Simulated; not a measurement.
# BaMn2As2: which magnetic order is lowest

Does BaMn2As2 prefer parallel or opposed moments?

Program: an electronic-structure code. Level of theory: PBEsol; plane-wave spin-polarised DFT, collinear, default PAW files, self-consistent single point. Results are calculated unless marked as measured.

The experiments to compare with:

For BaMn2As2 (literature sample), “Short- and long-range magnetic order in LaMnAsO” (2015, arxiv:1512.07085) quotes earlier work: moment (ordered moment per Mn at low temperature) 3.88 ± 0.04 μB [literature value in a comparison table; exact low temperature not stated].

### 1. The structure

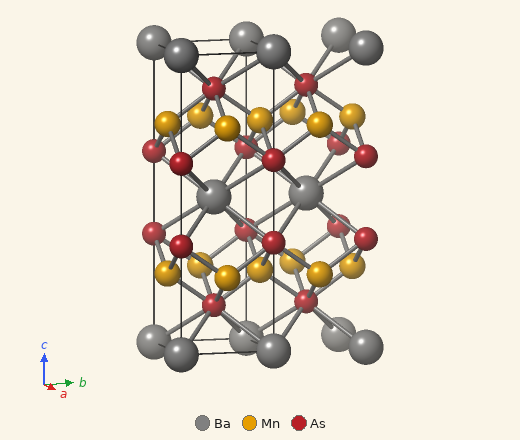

The starting structure, seen slightly off an axis (barium grey, manganese orange, arsenic red). 1×2×1 cells are drawn. This picture shows the conventional cell, with its axes. Some periodic images of atoms are drawn too.

### 2. Order 1, typed as ferro ++

The first start has every moment pointing the same way.

The input, input.yaml:

```yaml
crystal:
  lattice:
    - [-2.1318397545, 2.1318397545, 6.6904855244]
    - [2.1318397545, -2.1318397545, 6.6904855244]
    - [2.1318397545, 2.1318397545, -6.6904855244]
  atoms:
    - { symbol: Ba, position: [0.0, 0.0, 0.0] }
    - { symbol: Mn, position: [0.75, 0.25, 0.5], spin: 3.5 }
    - { symbol: Mn, position: [0.25, 0.75, 0.5], spin: 3.5 }
    - { symbol: As, position: [0.63807672, 0.63807672, 0.0] }
    - { symbol: As, position: [0.36192328, 0.36192328, 0.0] }
magnetization:
  spin_polarized: true
kpoints:
  mp_grid: { grid: [12, 12, 12] }
hamiltonian:
  xc: pbesol
scf:
  occupations: { method: fermi_dirac, width: 0.05 }
  lower_state_search: "off"
checkpoint:
  write: ground.run
  compress: false
  write_wavefunctions: false
  write_every: 100000
```

The run is started by

```console
$ dft run input.yaml --threads 8 --pin off --max-ram 15360MiB --backend cpu --events-out ev --progress --plain --runs-dir out
```

Numbers of over 12 decimals in the logs are rounded to 6 here.

Output:

```text
basis.fft_grid_basis auto: the FFT boxes are laid along the combinations [[1, 0, 1], [0, 1, 1], [0, 0, 1]] of the cell's own vectors, 4.264, 4.264 and 7.338 Å long. The dense box has 30×30×50 points. Along the cell's own vectors, as sized, it would have 50×50×50, 2.78 times as many. Of the 16 symmetry operations that the crystal satisfies within crystal.symmetry.tolerance (time reversal apart; of a slab, those that k [...]
Engine: dft, x86_64-unknown-linux-gnu
Pseudopotentials: kind: paw
Pseudopotential: Ba, paw, valence charge 10, recommended cutoff 420 eV (normal), Ba.paw
Pseudopotential: Mn, paw, valence charge 15, recommended cutoff 420 eV (normal), Mn.paw
Pseudopotential: As, paw, valence charge 15, recommended cutoff 420 eV (normal), As.paw
Functional definition: PBEsol
  exchange = pbesol_x
  correlation = pbesol_c
Crystal: 5 atoms, lattice volume = 121.626 Å³
Basis set: ecut = 420 eV, 2383 PW (Γ), FFT grids on a1+a3, a2+a3, a3
Bands: 47, of which v1, the nominal top of the filled ones, is band 35 counted from 1 (34 counted from 0)
Symmetry: 16 space group operations
Space group: I4/mmm (ITA 139), of the structure as read, at distance tolerance 5.0e-5 Å
Magnetic group: BNS 139.531 (UNI 1191), of the structure as read, at distance tolerance 5.0e-5 Å
k-points: 163 of 1728
Non-local potential: Ba, projectors of the file, l = 0: 3, l = 1: 2, l = 2: 2, l = 3: 2
Non-local potential: Mn, projectors of the file, l = 0: 3, l = 1: 2, l = 2: 3, l = 3: 1
Non-local potential: As, projectors of the file, l = 0: 2, l = 1: 2, l = 2: 3, l = 3: 1
PAW form: soft (Blöchl's): semilocal exchange-correlation on the pseudo side does not see the compensation charge
PAW frozen core: Ba, regenerated for the run's functional, and the local potential with it (the file was generated under x = pbe(κ = 0.804, μ = 0.219515), c = pbe(β = 0.066725))
PAW frozen core: Mn, regenerated for the run's functional, and the local potential with it (the file was generated under x = pbe(κ = 0.804, μ = 0.219515), c = pbe(β = 0.066725))
PAW frozen core: As, regenerated for the run's functional, and the local potential with it (the file was generated under x = pbe(κ = 0.804, μ = 0.219515), c = pbe(β = 0.066725))
PAW one-centre angular grid: Ba, 194 points (default); XC on 64 Gauss nodes
PAW one-centre angular grid: Mn, 590 points (default); XC on 64 Gauss nodes
PAW one-centre angular grid: As, 590 points (default); XC on 64 Gauss nodes
Initial density: superposition of atomic densities (chi_scale 0.1, normalization cell, long waves kept (reshape's long-wave potential 0.03 eV rms))
Starting moments: Σ|m| = 7 μB on 2 of 5 sites
Initial wavefunctions: pseudopotential atomic-orbital guess
Functional: x = pbesol(κ = 0.804, μ = 0.123457), c = pbesol(β = 0.046)
SCF iter   1: F=—  HF=-23230.003968 eV  |F-HF|=—  |Δ(HF+E_count)|=         —  Δρ=4.75e-2 (↑4.49e-2 ↓4.75e-2)  dr2=1.38e1  dr2_m=5.58e-2  M=6.153 μB ∫|m|=6.712 μB  β_m=0.30  ethr=3.10e-3  ⟨swp⟩=9.9  Hψ=71163  notcnv=0  defer=71
preconditioner: auto → Kerker (q_TF=auto, 2.488 Å⁻¹)  [metal: Δε(μ)=0.003 eV  Ē_g=8.090 eV  σ=0.050 eV  W_gap=0.02  n_scr=32 (ndim 8)  ℏωp=19.0 eV  f_vac=0.000  D(μ)=5.36/eV (n_scr^D=50)]
spin=Collinear: Kerker preconditioning applied to the charge; magnetization (m = ρ↑ − ρ↓) channel mixes plain (no charge-response kernel on spin).
SCF iter   2: F=—  HF=-23228.622291 eV  |F-HF|=—  |Δ(HF+E_count)|=    1.38e0  Δρ=2.28e-2 (↑1.45e-2 ↓2.28e-2)  dr2=2.30e0  dr2_m=7.94e-2  M=7.120 μB ∫|m|=7.538 μB  β_m=0.30  ethr=3.10e-3  ⟨swp⟩=3.0  Hψ=34565  notcnv=0  defer=747
Mixer restart at iter 2: flushing history
spin-set hold released at iteration 2 (the charge has settled, or the pull on large starting moments outlasts its swing): the magnetisation degrees of freedom join the quasi-Newton model from the next iteration; the mixer history was flushed
SCF iter   3: F=—  HF=-23228.335531 eV  |F-HF|=—  |Δ(HF+E_count)|=   2.87e-1  Δρ=1.43e-2 (↑1.43e-2 ↓1.23e-2)  dr2=9.19e-1  dr2_m=8.65e-2  M=7.157 μB ∫|m|=7.576 μB  β_m=0.41  ethr=3.10e-3  ⟨swp⟩=2.8  Hψ=21777  notcnv=0  defer=879
SCF iter   4: F=—  HF=-23228.175128 eV  |F-HF|=—  |Δ(HF+E_count)|=   1.60e-1  Δρ=1.29e-2 (↑7.74e-3 ↓1.29e-2)  dr2=4.70e-1  dr2_m=7.25e-2  M=7.429 μB ∫|m|=7.828 μB  β_m=0.41  ethr=1.31e-3  ⟨swp⟩=2.9  Hψ=19674  notcnv=0  defer=877
SCF iter   5: F=—  HF=-23228.095469 eV  |F-HF|=—  |Δ(HF+E_count)|=   7.97e-2  Δρ=7.10e-3 (↑4.17e-3 ↓7.10e-3)  dr2=1.20e-1  dr2_m=2.80e-2  M=7.684 μB ∫|m|=8.066 μB  β_m=0.73  ethr=6.71e-4  ⟨swp⟩=3.6  Hψ=26912  notcnv=0  defer=811
SCF iter   6: F=—  HF=-23228.083879 eV  |F-HF|=—  |Δ(HF+E_count)|=   1.16e-2  Δρ=9.69e-4 (↑8.15e-4 ↓9.69e-4)  dr2=1.19e-2  dr2_m=4.01e-5  M=7.840 μB ∫|m|=8.213 μB  β_m=0.66  ethr=1.71e-4  ⟨swp⟩=3.3  Hψ=27395  notcnv=0  defer=817
SCF iter   7: F=—  HF=-23228.081362 eV  |F-HF|=—  |Δ(HF+E_count)|=   2.52e-3  Δρ=6.29e-4 (↑4.44e-4 ↓6.29e-4)  dr2=2.28e-3  dr2_m=1.43e-4  M=7.816 μB ∫|m|=8.193 μB  β_m=0.83  ethr=1.69e-5  ⟨swp⟩=2.1  Hψ=24711  notcnv=0  defer=812
SCF iter   8: F=—  HF=-23228.081053 eV  |F-HF|=—  |Δ(HF+E_count)|=   3.09e-4  Δρ=4.36e-4 (↑4.36e-4 ↓2.30e-4)  dr2=9.89e-4  dr2_m=2.07e-5  M=7.807 μB ∫|m|=8.185 μB  β_m=0.91  ethr=3.26e-6  ⟨swp⟩=2.0  Hψ=19965  notcnv=0  defer=812
SCF iter   9: F=—  HF=-23228.081004 eV  |F-HF|=—  |Δ(HF+E_count)|=   4.86e-5  Δρ=2.78e-4 (↑2.78e-4 ↓1.53e-4)  dr2=2.77e-4  dr2_m=4.82e-6  M=7.797 μB ∫|m|=8.176 μB  β_m=0.96  ethr=1.41e-6  ⟨swp⟩=1.1  Hψ=14620  notcnv=0  defer=812
SCF iter  10: F=—  HF=-23228.080971 eV  |F-HF|=—  |Δ(HF+E_count)|=   3.28e-5  Δρ=2.82e-5 (↑1.74e-5 ↓2.82e-5)  dr2=2.67e-6  dr2_m=2.66e-7  M=7.791 μB ∫|m|=8.171 μB  β_m=0.98  ethr=3.96e-7  ⟨swp⟩=2.0  Hψ=20325  notcnv=0  defer=812
SCF iter  11: F=—  HF=-23228.080971 eV  |F-HF|=—  |Δ(HF+E_count)|=   4.09e-8  Δρ=1.01e-5 (↑5.22e-6 ↓1.01e-5)  dr2=2.35e-7  dr2_m=3.59e-8  M=7.791 μB ∫|m|=8.171 μB  β_m=0.99  ethr=3.82e-9  ⟨swp⟩=2.0  Hψ=25266  notcnv=0  defer=812
SCF iter  12: F=-23228.080971 eV  HF=-23228.080971 eV  |F-HF|=4.80e-10  |Δ(HF+E_count)|=   5.92e-8  Δρ=3.17e-6 (↑1.81e-6 ↓3.17e-6)  dr2=2.14e-8  dr2_m=4.27e-9  M=7.791 μB ∫|m|=8.170 μB  ethr=1.43e-10  ⟨swp⟩=12.1  Hψ=63909  notcnv=0
SCF 1 converged in 12 iterations: F = -23228.080971 eV  dr2 = 2.14e-8
  greatest PAW one-centre occupation: 1.002 electrons in one spin orbital (limit 2), on the Mn atom at site 2 (counted from 0), in its partial waves of l = 1
SCF converged after 12 iterations
Magnetization: 7.7907 μB (38.8954 up, 31.1046 down)
Absolute magnetization: 8.1725 μB (∫|ρ↑−ρ↓|, with the PAW one-centre terms)
Spin contamination: 0.2383 ħ² per cell (⟨S²⟩ above its minimum at these occupations)
Per-site moments (μB) at R_I (Å): [(0.051367, 1.458589), (3.603222, 1.074693), (3.603222, 1.074693), (-0.062173, 1.074693), (-0.062173, 1.074693)]
Free energy (F): -23228.080971 eV
Harris-Foulkes:  -23228.080971 eV  (|F-HF|=4.80e-10)
Internal energy: -23228.043113 eV  (E = F + TS)
E sigma→0 (E₀):  -23228.062042 eV
Entropy (-TS):   -0.037858 eV (-7.572 meV/atom)
Fermi energy:    10.133934 eV
--- Per-component energies (eV) ---
  E_band       = -1117.335434
  E_kinetic    = 974.588470
  E_local      = -10061.434414  (includes V_loc(G=0)·N_el)
  E_nonlocal   = -777.467553
  E_hartree    = 4755.101574
  E_xc         = -544.647591
  E_vxc        = -577.272799  (∫ρ·V_xc dr)
  E_paw        = -11277.330977  (= ΣΔE_a)
  E_vpaw       = -185.960168  (= ΣTr[D̂ρ^β])
  E_aug_tail   = -0.000008  (compensation charges beyond the density's cutoff)
  E_ewald      = -6299.276205
  E_core_change = 2.423591  (= ΣΔE_core)
  E_smearing   = -0.037858  (= −TS)
  E_closure    = -0.000000  (closes the sum)
  Σ components = -23228.080971   (vs F -23228.080971, Δ=0.00e0)
```

Run time: 19 s. Hardware: 8 threads of Intel Xeon at 2.70GHz, shared host; peak memory 1.5 GiB.

Site moment by atom:

| atom | site moment (μB) |
| --- | --- |
| Ba1 | 0.05 |
| Mn2 | 3.60 |
| Mn3 | 3.60 |
| As4 | -0.06 |
| As5 | -0.06 |

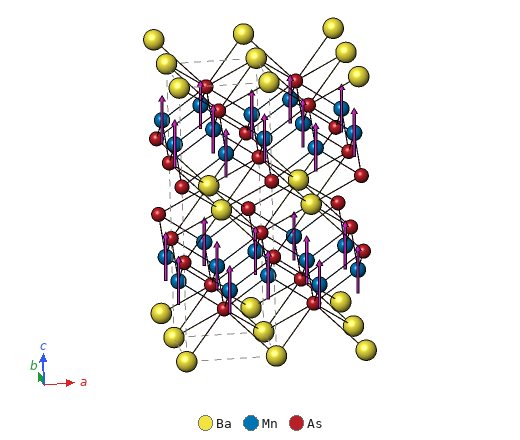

Site moment as arrows, the longest 3.60 μB. Up and down stand for the sign. Arrows give size and sign along the axis of quantisation, drawn up and down the page. 2×2×1 conventional cells are drawn. Some periodic images of atoms are drawn too.

The run ends ferromagnetic, with moments up to 3.60 μB.

### 3. Run 2 (antiferro +−)

Opposed moments come next; the k mesh has the same density, so that energies compare.

input.yaml: that of step 2 with these lines changed.

```diff
@@ -8,3 +8,3 @@
     - { symbol: Mn, position: [0.75, 0.25, 0.5], spin: 3.5 }
-    - { symbol: Mn, position: [0.25, 0.75, 0.5], spin: 3.5 }
+    - { symbol: Mn, position: [0.25, 0.75, 0.5], spin: -3.5 }
     - { symbol: As, position: [0.63807672, 0.63807672, 0.0] }
```

Output:

```text
[...]
Crystal: 5 atoms, lattice volume = 121.626 Å³
Basis set: ecut = 420 eV, 2383 PW (Γ), FFT grids on a1+a3, a2+a3, a3
Bands: 47, of which v1, the nominal top of the filled ones, is band 35 counted from 1 (34 counted from 0)
Symmetry: 8 space group operations
[...]
k-points: 163 of 1728 (time reversal used)
[...]
Starting moments: Σ|m| = 7 μB on 2 of 5 sites
Starting magnetic order: antiferromagnet; an inversion exchanges its spin sublattices: spin-degenerate at every k-point
[...]
SCF iter   1: F=—  HF=-23230.337128 eV  |F-HF|=—  |Δ(HF+E_count)|=         —  Δρ=4.22e-2 (↑4.22e-2 ↓4.22e-2)  dr2=1.13e1  dr2_m=3.44e-2  M=0.000 μB ∫|m|=6.963 μB  β_m=0.30  ethr=3.10e-3  ⟨swp⟩=8.6  Hψ=69156  notcnv=0  defer=170
[...]
SCF iter  15: F=-23228.828197 eV  HF=-23228.828197 eV  |F-HF|=1.12e-8  |Δ(HF+E_count)|=   1.04e-9  Δρ=1.34e-6 (↑1.32e-6 ↓1.34e-6)  dr2=9.27e-9  dr2_m=4.40e-11  M=-0.000 μB ∫|m|=8.220 μB  ethr=4.14e-11  ⟨swp⟩=1.5  Hψ=40266  notcnv=0
SCF 1 converged in 15 iterations: F = -23228.828197 eV  dr2 = 9.27e-9
[...]
SCF converged after 15 iterations
an eigenvalue changed by more than its tolerance at an iteration that met the thresholds in force, so the SCF went on 1 time: the last check found none over its tolerance
Magnetization: -0.0000 μB (35.0000 up, 35.0000 down)
Absolute magnetization: 8.2252 μB (∫|ρ↑−ρ↓|, with the PAW one-centre terms)
[...]
Per-site moments (μB) at R_I (Å): [(5.133514070772909e-8, 1.458589), (3.677220, 1.074693), (-3.677220, 1.074693), (3.148881648482639e-7, 1.074693), (3.1488816489743617e-7, 1.074693)]
Free energy (F): -23228.828197 eV
[...]
Internal energy: -23228.827188 eV  (E = F + TS)
E sigma→0 (E₀):  -23228.827693 eV
Entropy (-TS):   -0.001009 eV (-0.202 meV/atom)
Fermi energy:    10.198507 eV
[...]
```

The job ended after 36 s (8 threads; peak memory 1.5 GiB).

Site moment by atom:

| atom | site moment (μB) |
| --- | --- |
| Ba1 | 0.00 |
| Mn2 | 3.68 |
| Mn3 | -3.68 |
| As4 | 0.00 |
| As5 | 0.00 |

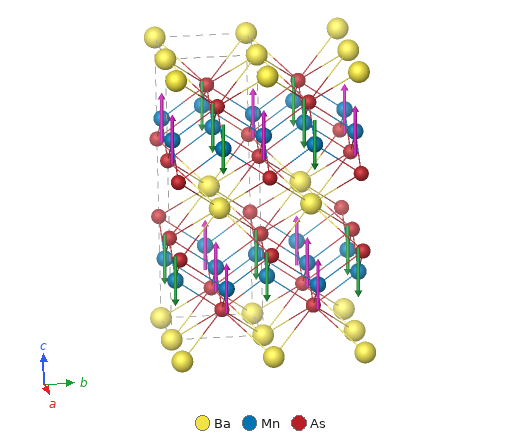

Site moment as arrows, the longest 3.68 μB. Up and down stand for the sign. Arrows give size and sign along the axis of quantisation, drawn up and down the page. The two directions have two colours. 2×2×1 conventional cells are drawn. Some periodic images of atoms are drawn too.

The run ends antiferromagnetic, with moments up to 3.68 μB, 149 meV an atom below the first run in free energy.

### 4. Order 3, typed as antiferro q=(0,1/2,0) +−+−

Wavevectors q are in fractions of the reciprocal vectors of the first cell as typed.

This order needs a doubled cell of 10 atoms.

input.yaml, the sections that differ from step 3:

```yaml
crystal:
  lattice:
    - [-2.1318397545, 2.1318397545, 6.6904855244]
    - [4.263679509, -4.263679509, 13.3809710488]
    - [2.1318397545, 2.1318397545, -6.6904855244]
  atoms:
    - { symbol: Ba, position: [0.0, 0.0, 0.0] }
    - { symbol: Ba, position: [0.0, 0.5, 0.0] }
    - { symbol: Mn, position: [0.75, 0.125, 0.5], spin: 3.5 }
    - { symbol: Mn, position: [0.75, 0.625, 0.5], spin: -3.5 }
    - { symbol: Mn, position: [0.25, 0.375, 0.5], spin: 3.5 }
    - { symbol: Mn, position: [0.25, 0.875, 0.5], spin: -3.5 }
    - { symbol: As, position: [0.63807672, 0.31903836, 0.0] }
    - { symbol: As, position: [0.63807672, 0.81903836, 0.0] }
    - { symbol: As, position: [0.36192328, 0.18096164, 0.0] }
    - { symbol: As, position: [0.36192328, 0.68096164, 0.0] }
kpoints:
  mp_grid: { grid: [12, 6, 12] }
# magnetization, hamiltonian, scf, checkpoint: as in step 3
```

Output:

```text
[...]
Crystal: 10 atoms, lattice volume = 243.252 Å³
Basis set: ecut = 420 eV, 4767 PW (Γ), FFT grids on a1+a3, a2+2a3, a3
Bands: 93, of which v1, the nominal top of the filled ones, is band 70 counted from 1 (69 counted from 0)
Symmetry: 4 space group operations
[...]
k-points: 242 of 864
[...]
Starting moments: Σ|m| = 14 μB on 4 of 10 sites
[...]
Free energy (F): -46456.943512 eV
[...]
Internal energy: -46456.894097 eV  (E = F + TS)
E sigma→0 (E₀):  -46456.918804 eV
Entropy (-TS):   -0.049416 eV (-4.942 meV/atom)
Fermi energy:    10.199772 eV
[...]
[key lines of the parts left out:]
SCF converged after 13 iterations
Magnetization: 0.0000 μB (70.0000 up, 70.0000 down)
```

Elapsed: 60 s, on 8 threads; peak memory 5.5 GiB.

Site moment by atom:

| atom | site moment (μB) |
| --- | --- |
| Ba1 | 0.00 |
| Ba2 | 0.00 |
| Mn3 | 3.68 |
| Mn4 | -3.68 |
| Mn5 | 3.68 |
| Mn6 | -3.68 |
| As7 | 0.00 |
| As8 | 0.00 |
| As9 | 0.00 |
| As10 | 0.00 |

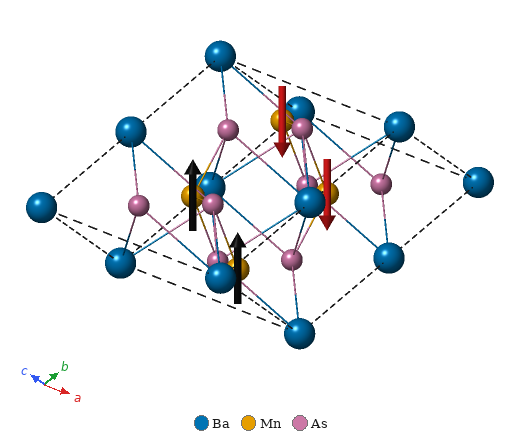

Site moment as arrows, the longest 3.68 μB. Up and down stand for the sign. Arrows give size and sign along the axis of quantisation, drawn up and down the page. The two directions have two colours. Bonds to atoms that aren't drawn are left out. Some periodic images of atoms are drawn too.

The run ends antiferromagnetic, with moments up to 3.68 μB, 78.2 meV an atom below the first run in free energy.

### 5. Run 4 (antiferro q=(0,0,1/2) +−+−)

The density is converged from the given moments; the state reached depends on that start.

The cell is doubled to 10 atoms to hold this order.

This run holds the same structure in another cell (b 14.677 → 7.338 Å, c 7.338 → 14.677 Å).

input.yaml, the sections that differ from step 4:

```yaml
crystal:
  lattice:
    - [-2.1318397545, 2.1318397545, 6.6904855244]
    - [2.1318397545, -2.1318397545, 6.6904855244]
    - [4.263679509, 4.263679509, -13.3809710488]
  atoms:
    - { symbol: Ba, position: [0.0, 0.0, 0.0] }
    - { symbol: Ba, position: [0.0, 0.0, 0.5] }
    - { symbol: Mn, position: [0.75, 0.25, 0.25], spin: 3.5 }
    - { symbol: Mn, position: [0.75, 0.25, 0.75], spin: -3.5 }
    - { symbol: Mn, position: [0.25, 0.75, 0.25], spin: 3.5 }
    - { symbol: Mn, position: [0.25, 0.75, 0.75], spin: -3.5 }
    - { symbol: As, position: [0.63807672, 0.63807672, 0.0] }
    - { symbol: As, position: [0.63807672, 0.63807672, 0.5] }
    - { symbol: As, position: [0.36192328, 0.36192328, 0.0] }
    - { symbol: As, position: [0.36192328, 0.36192328, 0.5] }
kpoints:
  mp_grid: { grid: [12, 12, 6] }
# magnetization, hamiltonian, scf, checkpoint: as in step 4
```

Output:

```text
[...]
Crystal: 10 atoms, lattice volume = 243.252 Å³
Basis set: ecut = 420 eV, 4769 PW (Γ)
Bands: 93, of which v1, the nominal top of the filled ones, is band 70 counted from 1 (69 counted from 0)
Symmetry: 8 space group operations
[...]
k-points: 154 of 864
[...]
Starting moments: Σ|m| = 14 μB on 4 of 10 sites
[...]
Free energy (F): -46457.138113 eV
[...]
Internal energy: -46457.122994 eV  (E = F + TS)
E sigma→0 (E₀):  -46457.130554 eV
Entropy (-TS):   -0.015119 eV (-1.512 meV/atom)
Fermi energy:    10.196803 eV
[...]
[key lines of the parts left out:]
SCF converged after 13 iterations
Magnetization: 0.0000 μB (70.0000 up, 70.0000 down)
```

Run time: 41 s. Hardware: 8 threads; peak memory 4.1 GiB.

The run ends antiferromagnetic, with moments up to 3.68 μB, 97.6 meV an atom below the first run in free energy.

### 6. Ranking

Lowest of the starts tried; no proof of the ground state. Ranking, by row:

| typed order | final state | order kept | energy over the lowest (meV an atom) | energy (meV a magnetic atom) | largest moment (μB) | net moment (μB a cell) | atoms |
| --- | --- | --- | --- | --- | --- | --- | --- |
| antiferro +- | antiferromagnetic | yes | 0 | 0 | 3.677 | 0 | 5 |
| antiferro q=(0,0,1/2) +-+- | antiferromagnetic | yes | 51.83 | 129.6 | 3.684 | 0 | 10 |
| antiferro q=(0,1/2,0) +-+- | antiferromagnetic | yes | 71.29 | 178.2 | 3.68 | 0 | 10 |
| ferro ++ | ferromagnetic | yes | 149.4 | 373.6 | 3.603 | 7.791 | 5 |

### 7. Do the couplings give these energies?

Couplings from a run on the lowest state (constrained moments), the nearest shells, then any above a tenth of the largest J:

| pair | distance (Å) | mean J (meV) | range within the shell (meV) |
| --- | --- | --- | --- |
| Mn–Mn | 3.01 | -51.8 | 0 |
| Mn–Mn | 4.26 | -20.0 | 0 |
| Mn–Mn | 6.03 | 0.00498 | 0 |
| Mn–Mn | 6.69 | -6.45 | 0 |
| Mn–Mn | 6.74 | 0.0868 | 0 |
| Mn–Mn | 7.34 | -1.13 | 0 |
| Mn–Mn | 7.93 | -0.853 | 1.4 |
| Mn–Mn | 8.53 | 0.468 | 0 |

With E = −Σ J e·e over ordered pairs, summed pair by pair out to 11.25 Å, the orders cost (meV a magnetic atom):

| typed order | self-consistent | from the couplings |
| --- | --- | --- |
| antiferro +- | 0.0 | 0.0 |
| antiferro q=(0,0,1/2) +-+- | 129.6 | 59.4 |
| antiferro q=(0,1/2,0) +-+- | 178.2 | 139.6 |
| ferro ++ | 373.6 | 449.6 |

### 8. What came out

| Item | Value |
| --- | --- |
| lowest state found | antiferromagnetic (typed antiferro +−) |
| largest site moment in that state | 3.68 μB |
| net moment a cell in that state | 0 μB |
| next state | antiferromagnetic, 130 meV a magnetic atom higher |

Of the runs that finished, the antiferromagnetic state from the start «antiferro +−» lies lowest, with moments up to 3.68 μB, 130 meV a magnetic atom below the next, another antiferromagnetic state. The moments on Mn change by no more than 3 % between the orders, so they keep their size. The couplings rank the orders as the self-consistent runs do; the largest miss is 76.0 meV, on an order at 374 meV.

To bear in mind: Only free energies at a smearing of 0.05 eV are compared; with states at the Fermi level the differences shift at zero width. Only 4 distinct end states were reached, which is no proof of the ground state: further patterns and wavevectors are not in the ranking. Computed site moments are spin alone, inside a sphere; measured ones hold the orbital part as well. The cell is a computed entry of a database, at its computed volume; whether it is the phase that this substance takes at low temperature was not checked, so the results belong to this structure alone. The program's own search for lower states was off in the run that this rests on.

Calculation against experiment:

| quantity | measured | PBEsol |
| --- | --- | --- |
| moment (Mn) (μB) | 3.88 | 3.68 (-5.2 %) |

Measured values from arxiv:1512.07085 (2015).

Verdict: The moment is off by -5.2 %. No cell relaxation is part of this session.

[Logs and program files are shortened in this print: banners, set-up blocks, solver, clock and traceback lines can be left out without a mark of their own.]

[Logs are printed without paths, hosts, clocks, repeated set-up lines and the standing remarks that a program may print on its own settings, such as how far it seeks lower states.]

[Hosts, paths, dates, database ids (printed as entryN), source tags and the programs' standing remarks are cut or masked in the printed files.]

[Where a cell is said to come from a database of computed structures, the database is the Materials Project.]
